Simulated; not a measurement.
# Charge state −1 of V_S in MgS (F-43m), part 2 of 2

Wanted: the geometry of V_S at charge −1 in MgS (F-43m), and the states that it brings. We take a cell of 54 host atoms with 1 S taken out.

Plane-wave PAW DFT, r2SCAN and PBEsol; relaxation and single points of a defect supercell at fixed charge in a uniform background.

So far: Set-up; Relaxing the atoms, r2SCAN.

## Step 2: Relaxing the atoms, r2SCAN (continued)

Level of this step: plane-wave PAW DFT, r2SCAN; relaxation of all atoms of a defect supercell at fixed charge in a uniform background; PAW set soft_1.

Relaxation path:

| step | energy less that of the first step (eV) | largest force component (eV/Å) |
| --- | --- | --- |
| 1 | 0.0000 | 0.7820 |
| 2 | -0.7222 | 0.5122 |
| 3 | -1.0024 | 0.2535 |
| 4 | -1.0621 | 0.1862 |
| 5 | -1.0594 | 0.2463 |
| 6 | -1.1116 | 0.0862 |
| 7 | -1.1186 | 0.0743 |
| 8 | -1.0800 | 0.2810 |
| 9 | -1.1246 | 0.0197 |
| 10 | -1.1256 | 0.0074 |

Relaxation steps 5, 8 were tried and not accepted.

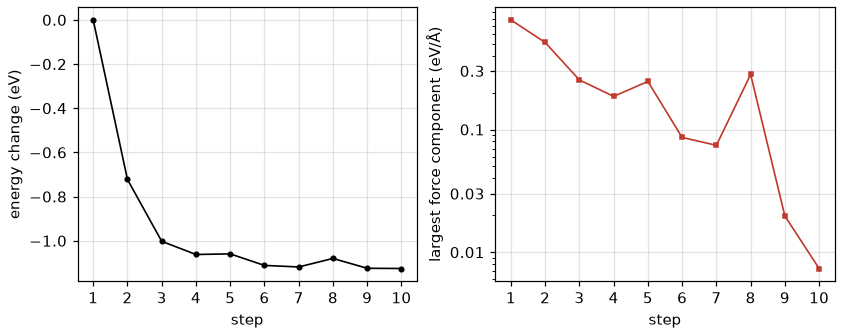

Energy and largest force along the relaxation.

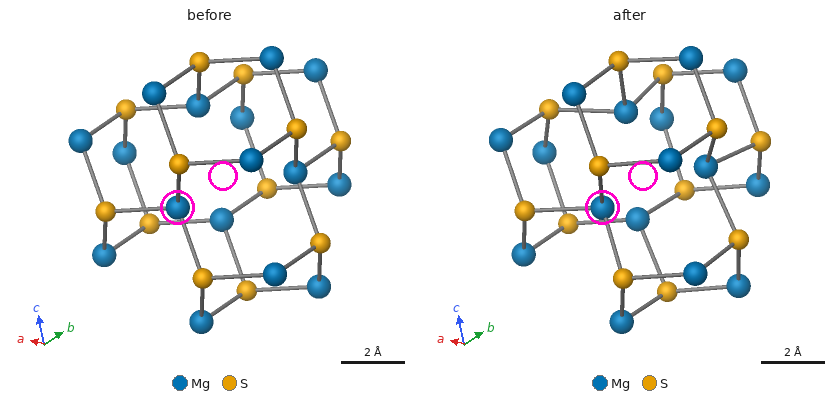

Before and after: the atoms that start within 5 Å of the centre. Mg44, which moves most, is ringed if it is among them. A ring with no atom in it marks the empty centre.

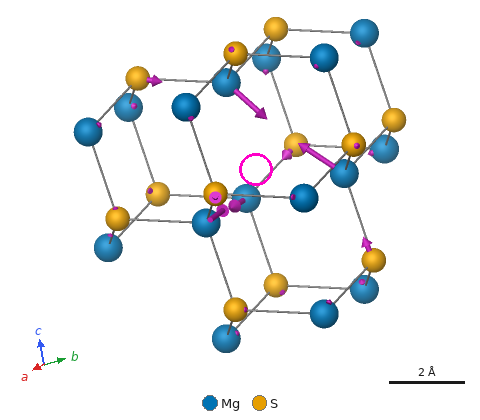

Displacements in the relaxation from the typed sites near the centre, exaggerated, the mean shift taken out; the longest in the cell stands for 0.40 Å. A ring marks the centre wherever it is empty.

The atoms that moved most (Å, from the sites as typed, ahead of the random displacement, the mean shift of all atoms taken out):

| atom | dx | dy | dz | length |
| --- | --- | --- | --- | --- |
| Mg44 | 0.047 | -0.281 | -0.279 | 0.399 |
| Mg28 | -0.020 | -0.238 | 0.273 | 0.363 |
| Mg32 | -0.019 | 0.275 | -0.235 | 0.362 |
| Mg27 | -0.013 | 0.232 | 0.231 | 0.328 |
| S45 | -0.062 | -0.087 | -0.086 | 0.137 |
| S24 | 0.066 | -0.078 | 0.083 | 0.132 |
| S31 | 0.066 | 0.084 | -0.077 | 0.132 |
| S10 | -0.077 | 0.075 | 0.075 | 0.131 |

The largest force component ends at 0.0074 eV/Å, within the tolerance of 0.02 eV/Å. The energy fell by 1.13 eV, counted from the randomly displaced start.

Neighbours of the ideal centre at the end:

| atom | distance (Å) |
| --- | --- |
| Mg44 | 2.119 |
| Mg28 | 2.151 |
| Mg32 | 2.152 |
| Mg27 | 2.199 |
| S45 | 3.890 |
| S31 | 3.891 |
| S24 | 3.892 |
| S10 | 3.892 |

## Step 3: Levels and charges at this geometry

Defect states can disperse in a cell of this size, so the energy is taken again at a 2×2×2 shifted mesh, on the relaxed structure. This run also reports how far each state near the gap is spread, and the spin density at the nuclei.

The sampling is now a 2×2×2 shifted mesh.

The input, qm1_M1.point/input.yaml:

```yaml
crystal:
  checkpoint: "../qm1_M1.relax.run"
  host: checkpoint
total_charge: -1
basis:
  ecutwfc: 500
  xc_grid: 2
hamiltonian:
  xc: r2scan
  pseudopotentials: { kind: paw, paw: { folder: soft_1 } }
kpoints:
  mp_grid: { grid: [2, 2, 2], shift: [0.5, 0.5, 0.5] }
magnetization:
  spin_polarized: true
  initial_magnetization: 1
  spin_locking: { lock_magnetization: hard }
scf:
  occupations: { method: fermi_dirac, width: 0.01 }
  max_iter: 80
output:
  forces: true
  eigenvalues: true
  charged_corrections:
    epsilon: 4.14
    static_epsilon: 6.73
    defect_position: [0.416667, 0.416667, 0.416667]
  eigenstates: { localisation: true }
  populations: true
  efg: {}
checkpoint:
  read: "../qm1_M1.relax.run"
  write: "../qm1_M1.point.run"
  compress: false
  write_wavefunctions: false
  write_every: 100000
```

The run is started by

```sh
$ dft run input.yaml --threads 4 --pin off --max-ram 15073MiB --backend cpu --events-out ev --progress --plain --runs-dir out
```

Numbers of over 12 decimals in the logs are rounded to 6 here.

Output:

```text
[...]
crystal.checkpoint: the structure is that of <dir>, a `relax` run, at its step 10: its result, under r2scan at a charge of -1 e; 53 atoms read, 0 with a starting moment; crystal.structure_sha256 for this input is
[...]
Crystal: 53 atoms, lattice volume = 1226.153 Å³
Basis set: ecut = 500 eV, 30923 PW (Γ), exchange–correlation on 180×180×180 points (8 copies of the dense FFT grid, shifted against one another)
Bands: 267, of which v1, the nominal top of the filled ones, is band 214 counted from 1 (213 counted from 0)
Symmetry: 1 space group operations
[...]
k-points: 4 of 8 (time reversal used)
[...]
Stability of the state it starts from, as read at its close in the collinear treatment: not read, because the mixer in use, unlike msr1, does not test its closes by its own steps (another_mixer); its run was given moments
Starting moments: Σ|m| = 1 μB on 53 of 53 sites; this step starts from the density that it was given
[...]
SCF iter  11: F=-75641.504421 eV  HF=-75641.504421 eV  |F-HF|=1.05e-8  |Δ(HF+E_count)|=   2.53e-9  Δρ=4.27e-7 (↑4.27e-7 ↓4.19e-7)  dr2=8.24e-9  dr2_τ=5.65e-11  dr2_m=2.86e-10  M=1.000 μB ∫|m|=1.256 μB  ethr=7.83e-12  ⟨swp⟩=4.6  Hψ=5230  notcnv=0
SCF 1 converged in 11 iterations: F = -75641.504421 eV  dr2 = 8.24e-9
[...]
this state was not tested for a lower state beside it, because the mixer in use, unlike msr1, does not test its closes by its own steps (another_mixer; see scf.mixing.algorithm and scf.lower_state_search)
SCF converged after 11 iterations
Magnetization: 1.0000 μB (214.0000 up, 213.0000 down)
Absolute magnetization: 1.2507 μB (∫|ρ↑−ρ↓|, with the PAW one-centre terms)
[...]
Per-site moments (μB) at R_I (Å): [(0.00023885, 1.010445), (0.00050497, 1.011595), (0.003847, 1.010797), [... 50 left out ...]
Free energy (F): -75641.504421 eV
[...]
Internal energy: -75641.504421 eV  (E = F + TS)
E sigma→0 (E₀):  -75641.504421 eV
Fermi energy:    6.598536 (↑ 6.616791, ↓ 5.693234) eV
[...]
--- Forces (eV/Å), atoms counted from 1 ---
  atom   1  Mg     0.01005547     0.01046861     0.00974884
  atom   2  S     -0.01024673     0.00277854     0.00260346
  [... 7 atoms left out ...]
  atom  10  S     -0.01918213    -0.00275620    -0.00303585
  [... 1 atom left out ...]
  atom  12  S      0.03470715     0.01611302    -0.00146621
  [... 3 atoms left out ...]
  atom  16  S      0.03852576    -0.00042643     0.01421999
  [... 7 atoms left out ...]
  atom  24  S      0.01586704    -0.00351890    -0.01677458
  [... 2 atoms left out ...]
  atom  27  Mg     0.05563142     0.05145861     0.05524470
  atom  28  Mg    -0.02603324    -0.06275295    -0.00163442
  [... 2 atoms left out ...]
  atom  31  S      0.01546284    -0.01517576    -0.00214857
  atom  32  Mg    -0.02803872    -0.00644990    -0.06968056
  [... 11 atoms left out ...]
  atom  44  Mg    -0.01358716    -0.01208078    -0.01698002
  atom  45  S      0.00823243    -0.00223811    -0.00045306
  [... 8 atoms left out ...]
  max |Σ_I F_I| component: 3.87e-3 eV/Å
--- PAW observables at the nuclei: V_zz in 10²¹ V/m², potentials from the cell's mean, atoms counted from 1 ---
  [... 18 lines on atoms farther from the defect left out ...]
  atom  10  S  V_zz =    +1.880039   η = 0.3585   by run symmetry: allowed
            electrostatic potential = -1630.155113 V   contact ρ = 19864.661697 e/Å³   contact ρ_s (e/Å³): all electrons -0.058990, valence -0.057521
  [... 2 lines on atoms farther from the defect left out ...]
  atom  12  S  V_zz =    -0.770363   η = 0.8417   by run symmetry: allowed
[...]
atom  16  S  V_zz =    -0.769969   η = 0.8435   by run symmetry: allowed
[...]
atom  24  S  V_zz =    +1.879170   η = 0.4156   by run symmetry: allowed
[...]
atom  27  Mg V_zz =    +0.759100   η = 0.6432   by run symmetry: allowed
[...]
atom  28  Mg V_zz =    +0.715721   η = 0.9378   by run symmetry: allowed
[...]
atom  31  S  V_zz =    +1.877029   η = 0.4157   by run symmetry: allowed
[...]
atom  32  Mg V_zz =    +0.718300   η = 0.9158   by run symmetry: allowed
[...]
atom  44  Mg V_zz =    -0.754251   η = 0.7669   by run symmetry: allowed
[...]
atom  45  S  V_zz =    +1.900633   η = 0.4127   by run symmetry: allowed
[...]
--- Charged-cell corrections in eV (Makov–Payne, q = -1.000 e, ε = 4.140 of the electrons, 6.730 with the ions) ---
[...]
E_corr1          = +0.469295  (monopole, q²α_M/2εL)
  F Makov-Payne    = n/a  (the rows are of the electrons' constant alone; dft place-levels tells what screens the charge)
[...]
--- Band table (eV; the first three rows and the last of 8) ---
[...]
[... further k-points left out ...]
--- Löwdin populations: 53 sites ---
  site symbol       q [e]    m [muB]
     0     Mg      8.5687     0.0002
     1      S      7.3251     0.0009
  [... 7 atoms left out ...]
     9      S      7.3266     0.0034
  [... 1 atom left out ...]
    11      S      7.3355     0.0154
  [... 3 atoms left out ...]
    15      S      7.3354     0.0154
  [... 7 atoms left out ...]
    23      S      7.3262     0.0022
  [... 2 atoms left out ...]
    26     Mg      8.8689     0.1268
    27     Mg      8.8753     0.1116
  [... 2 atoms left out ...]
    30      S      7.3262     0.0023
    31     Mg      8.8748     0.1118
  [... 11 atoms left out ...]
    43     Mg      8.8827     0.0980
    44      S      7.3255     0.0015
  [... 8 atoms left out ...]
  spilling = 0.008962 (of n_electrons = 427.000000)
```

The job ended after 6.3 min (4 threads of Intel Xeon Platinum 8259CL at 2.50GHz (Skylake/Cascade Lake), shared host; peak memory 8.3 GiB; 23 min of CPU time).

Under r2SCAN at a 2×2×2 shifted mesh the largest force component on this structure is 0.07 eV/Å.

From eigenstates.tsv, first k-point; energies on the run's zero. The participation number counts the atoms that a state is spread over, of 53; bands count from 0.

| spin | band | energy (eV) | occupation | participation | largest share on | share |
| --- | --- | --- | --- | --- | --- | --- |
| down | 207 | 2.486 | 1.00 | 20.8 | S16 | 0.08 |
| down | 208 | 2.532 | 1.00 | 23.4 | S22 | 0.08 |
| down | 209 | 2.546 | 1.00 | 21.8 | S10 | 0.10 |
| down | 210 | 2.632 | 1.00 | 31.2 | S45 | 0.05 |
| down | 211 | 2.639 | 1.00 | 31.1 | S31 | 0.06 |
| down | 212 | 4.226 | 1.00 | 7.3 | Mg44 | 0.19 |
| down | 213 | 7.082 | 0.00 | 24.1 | Mg27 | 0.13 |
| down | 214 | 7.368 | 0.00 | 47.9 | Mg27 | 0.05 |
| down | 215 | 7.479 | 0.00 | 16.7 | Mg28 | 0.13 |
| down | 216 | 7.530 | 0.00 | 23.8 | Mg44 | 0.11 |
| down | 217 | 7.626 | 0.00 | 38.7 | Mg44 | 0.07 |
| up | 208 | 2.520 | 1.00 | 24.3 | S22 | 0.08 |
| up | 209 | 2.539 | 1.00 | 21.8 | S10 | 0.10 |
| up | 210 | 2.624 | 1.00 | 31.3 | S45 | 0.05 |
| up | 211 | 2.631 | 1.00 | 31.2 | S31 | 0.06 |
| up | 212 | 3.912 | 1.00 | 7.9 | Mg44 | 0.18 |
| up | 213 | 6.207 | 1.00 | 9.7 | Mg27 | 0.17 |
| up | 214 | 7.200 | 0.00 | 40.9 | Mg44 | 0.06 |
| up | 215 | 7.386 | 0.00 | 38.0 | Mg32 | 0.06 |
| up | 216 | 7.452 | 0.00 | 30.6 | Mg27 | 0.09 |
| up | 217 | 7.544 | 0.00 | 24.1 | Mg32 | 0.10 |
| up | 218 | 7.687 | 0.00 | 39.0 | Mg32 | 0.06 |

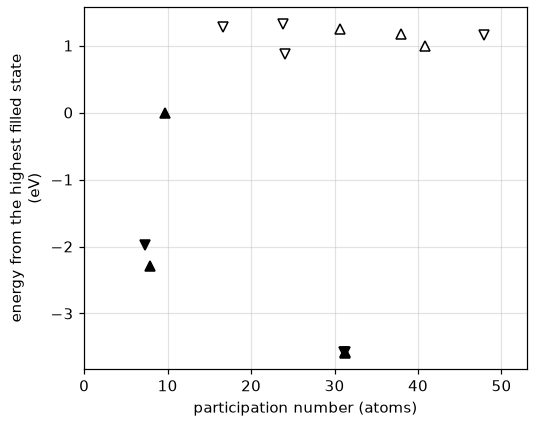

States next to the filling edge at the first k-point: energy against spread. Filled marks are occupied, open marks empty; triangles up and down are the spins.

Under r2SCAN at the first k-point of a 2×2×2 shifted mesh, the highest filled state is spin up, spread over 10 of 53 atoms, and the lowest empty one, 0.88 eV above it, is spin down, spread over 24 of 53 atoms.

Löwdin populations of the atoms near the centre, and their excess over far atoms of the same element, which can also hold differences between inequivalent host sites (the log counts sites from 0):

| atom | distance from the centre (Å) | electrons | excess |
| --- | --- | --- | --- |
| Mg44 | 2.12 | 8.883 | 0.314 |
| Mg28 | 2.15 | 8.875 | 0.306 |
| Mg32 | 2.15 | 8.875 | 0.306 |
| Mg27 | 2.20 | 8.869 | 0.300 |
| S45 | 3.89 | 7.325 | 0.000 |
| S31 | 3.89 | 7.326 | 0.001 |
| S24 | 3.89 | 7.326 | 0.001 |
| S10 | 3.89 | 7.327 | 0.002 |

The largest moments in the atoms' spheres: Mg27 0.04, Mg28 0.04, Mg32 0.04, Mg44 0.04, S22 0.02, S26 0.02 μB.

Isotropic hyperfine couplings from the contact spin densities (Fermi contact term with core polarisation, no dipolar part), the largest:

| atom | isotope | distance from the centre (Å) | contact spin density (e/Å³) | A (MHz) |
| --- | --- | --- | --- | --- |
| Mg27 | 25Mg | 2.20 | 1.25 | -50.8 |
| Mg32 | 25Mg | 2.15 | 1.11 | -45.2 |
| Mg28 | 25Mg | 2.15 | 1.11 | -45.2 |
| Mg44 | 25Mg | 2.12 | 0.982 | -39.8 |
| S26 | 33S | 4.04 | 0.503 | 25.6 |
| S22 | 33S | 4.04 | 0.502 | 25.6 |
| S29 | 33S | 4.03 | 0.502 | 25.5 |
| S33 | 33S | 4.03 | 0.501 | 25.5 |
| S39 | 33S | 4.01 | 0.458 | 23.3 |
| S43 | 33S | 4.01 | 0.456 | 23.2 |

## Step 4: Single point, PBEsol

PBEsol on the same structure is run to see how far the result rests on the functional, though not on the errors that semilocal functionals share; the sampling changes too, to one point at (¼, ¼, ¼), so differences hold both changes. This run also reports how far each state near the gap is spread, and the spin density at the nuclei.

The sampling is now one point at (¼, ¼, ¼).

The input, qm1_M1.pbesol/input.yaml:

```yaml
crystal:
  checkpoint: "../qm1_M1.relax.run"
  host: checkpoint
total_charge: -1
basis:
  ecutwfc: 420
  xc_grid: 2
hamiltonian:
  xc: pbesol
  pseudopotentials: { kind: paw, paw: { folder: soft_1 }, xc_functional: pbe }
kpoints:
  mp_grid: { grid: [1, 1, 1], shift: [0.25, 0.25, 0.25] }
magnetization:
  spin_polarized: true
  initial_magnetization: 1
  spin_locking: { lock_magnetization: hard }
scf:
  occupations: { method: fermi_dirac, width: 0.01 }
  max_iter: 80
output:
  forces: true
  eigenvalues: true
  charged_corrections:
    epsilon: 4.14
    static_epsilon: 6.73
    defect_position: [0.416667, 0.416667, 0.416667]
  eigenstates: { localisation: true }
  populations: true
  efg: {}
checkpoint:
  write: "../qm1_M1.pbesol.run"
  compress: false
  write_wavefunctions: false
  write_every: 100000
```

Output:

```text
[...]
Crystal: 53 atoms, lattice volume = 1226.153 Å³
Basis set: ecut = 420 eV, 23973 PW (Γ), exchange–correlation on 162×162×162 points (8 copies of the dense FFT grid, shifted against one another)
Bands: 267, of which v1, the nominal top of the filled ones, is band 214 counted from 1 (213 counted from 0)
Symmetry: 1 space group operations
[...]
k-points: 1
[...]
Starting moments: Σ|m| = 1 μB on 53 of 53 sites
[...]
SCF iter   1: F=—  HF=-74699.290022 eV  |F-HF|=—  |Δ(HF+E_count)|=         —  Δρ=1.66e-2 (↑1.52e-2 ↓1.66e-2)  dr2=1.37e1  dr2_m=5.18e-2  M=1.000 μB ∫|m|=1.014 μB  β_m=0.30  ethr=3.10e-3  ⟨swp⟩=7.0  Hψ=2338  notcnv=0  defer=36
[...]
atom  45  S  V_zz =    +2.360817   η = 0.2139   by run symmetry: allowed
[...]
E_corr1          = +0.469295  (monopole, q²α_M/2εL)
[...]
--- Band table (eV) ---
[...]
--- Löwdin populations: 53 sites ---
  site symbol       q [e]    m [muB]
     0     Mg      8.6037     0.0014
     1      S      7.2863    -0.0001
  [... 7 atoms left out ...]
     9      S      7.2889     0.0074
  [... 1 atom left out ...]
    11      S      7.2891     0.0151
  [... 3 atoms left out ...]
    15      S      7.2891     0.0151
  [... 7 atoms left out ...]
    23      S      7.2786     0.0034
  [... 2 atoms left out ...]
    26     Mg      8.9371     0.1677
    27     Mg      8.9123     0.0944
  [... 2 atoms left out ...]
    30      S      7.2787     0.0035
    31     Mg      8.9120     0.0949
  [... 11 atoms left out ...]
    43     Mg      8.8875     0.0486
    44      S      7.2856     0.0007
  [... 8 atoms left out ...]
  spilling = 0.009157 (of n_electrons = 427.000000)
[key lines of the parts left out:]
SCF converged after 9 iterations
Magnetization: 1.0000 μB (214.0000 up, 213.0000 down)
Free energy (F): -74697.036901 eV
Fermi energy:    6.368993 (↑ 6.412382, ↓ 5.340977) eV
```

Wall time 49 s (4 threads); peak memory 3.3 GiB.

Under PBEsol at one point at (¼, ¼, ¼) the largest force component on this structure is 0.08 eV/Å.

Under PBEsol at one point at (¼, ¼, ¼), the highest filled state is spin up, spread over 12 of 53 atoms, and the lowest empty one, 0.43 eV above it, is spin down, spread over 34 of 53 atoms.

The largest moments in the atoms' spheres: Mg27 0.05, Mg32 0.03, Mg28 0.03, Mg44 0.02, S22 0.02, S26 0.02 μB.

Isotropic hyperfine couplings from the contact spin densities (Fermi contact term with core polarisation, no dipolar part), the largest:

| atom | isotope | distance from the centre (Å) | contact spin density (e/Å³) | A (MHz) |
| --- | --- | --- | --- | --- |
| Mg27 | 25Mg | 2.20 | 1.61 | -65.4 |
| S26 | 33S | 4.04 | 0.755 | 38.4 |
| S22 | 33S | 4.04 | 0.755 | 38.4 |
| S29 | 33S | 4.03 | 0.752 | 38.3 |
| S33 | 33S | 4.03 | 0.751 | 38.2 |

From the caveats of place-levels on the r2SCAN run of this state at a 2×2×2 shifted mesh, each cut to its opening words:

- charge −1 (1 μB): flagged: stability check not made

## Step 5: What came out

```json
{
 "charge": "−1",
 "total moment": "1.00 μB, locked in the input",
 "energy gained in the first finished relaxation of this state as set up": "1.13 eV, from the randomly displaced start",
 "largest displacement from the ideal sites (r2SCAN)": "0.40 Å",
 "atoms nearest to the centre (r2SCAN)": "Mg 2.12, Mg 2.15, Mg 2.15, Mg 2.20, S 3.89, S 3.89, S 3.89, S 3.89 Å",
 "highest filled state at the first k-point (r2SCAN, 2×2×2 shifted mesh)": "spin up, spread over 10 of 53 atoms",
 "lowest empty state at the first k-point (r2SCAN, 2×2×2 shifted mesh)": "0.88 eV above it, spin down, spread over 24 of 53 atoms",
 "largest contact hyperfine coupling (r2SCAN, 2×2×2 shifted mesh)": "-51 MHz (25Mg, Mg27)",
 "highest filled state at the first k-point (PBEsol, one point at (¼, ¼, ¼))": "spin up, spread over 12 of 53 atoms",
 "lowest empty state at the first k-point (PBEsol, one point at (¼, ¼, ¼))": "0.43 eV above it, spin down, spread over 34 of 53 atoms"
}
```

At charge −1 the cell relaxes by 1.13 eV from its start (a figure that depends in part on that start) in its first finished relaxation; after the last one (r2SCAN) atoms stand up to 0.40 Å from the ideal sites; at the first k-point (r2SCAN, 2×2×2 shifted mesh) the highest filled state is spread over 10 of 53 atoms and the lowest empty one lies 0.88 eV above it. place-levels (r2SCAN) holds charge −1 at 1 μB, and puts (0/−1) at 4.15 eV above the valence top, with a gap of 4.14 eV. The energy fell by 1.126 eV from the randomly displaced start; against the sites as typed, Mg44 ends farthest off, by 0.40 Å, once the mean shift is taken out. Against a neutral run at the same places, place-levels reads the difference in charge as narrow (1.23 Å where it is widest against the cell, wide from 1.70 Å); the carrier so read can be that of either run. Under PBEsol at one point at (¼, ¼, ¼), the place-levels run that reads this state adds a band-filling term of -0.20 eV, which it does where it finds carriers beyond a band edge of the host. Limits (r2SCAN results): r2SCAN makes the gap too small and tends to spread out bound carriers.

[Logs are printed without paths, hosts, clocks, repeated set-up lines and the standing remarks that a program may print on its own settings, such as how far it seeks lower states.]

[Hosts, paths, dates, database ids (printed as entryN), source tags and the programs' standing remarks are cut or masked in the printed files.]

[A defect's name tells the site on which it was built; relaxed atoms can leave that site.]

[For some hosts the program warned that the k-mesh of the response run may be too coarse for force constants and the static dielectric constant; such warnings are not shown here.]
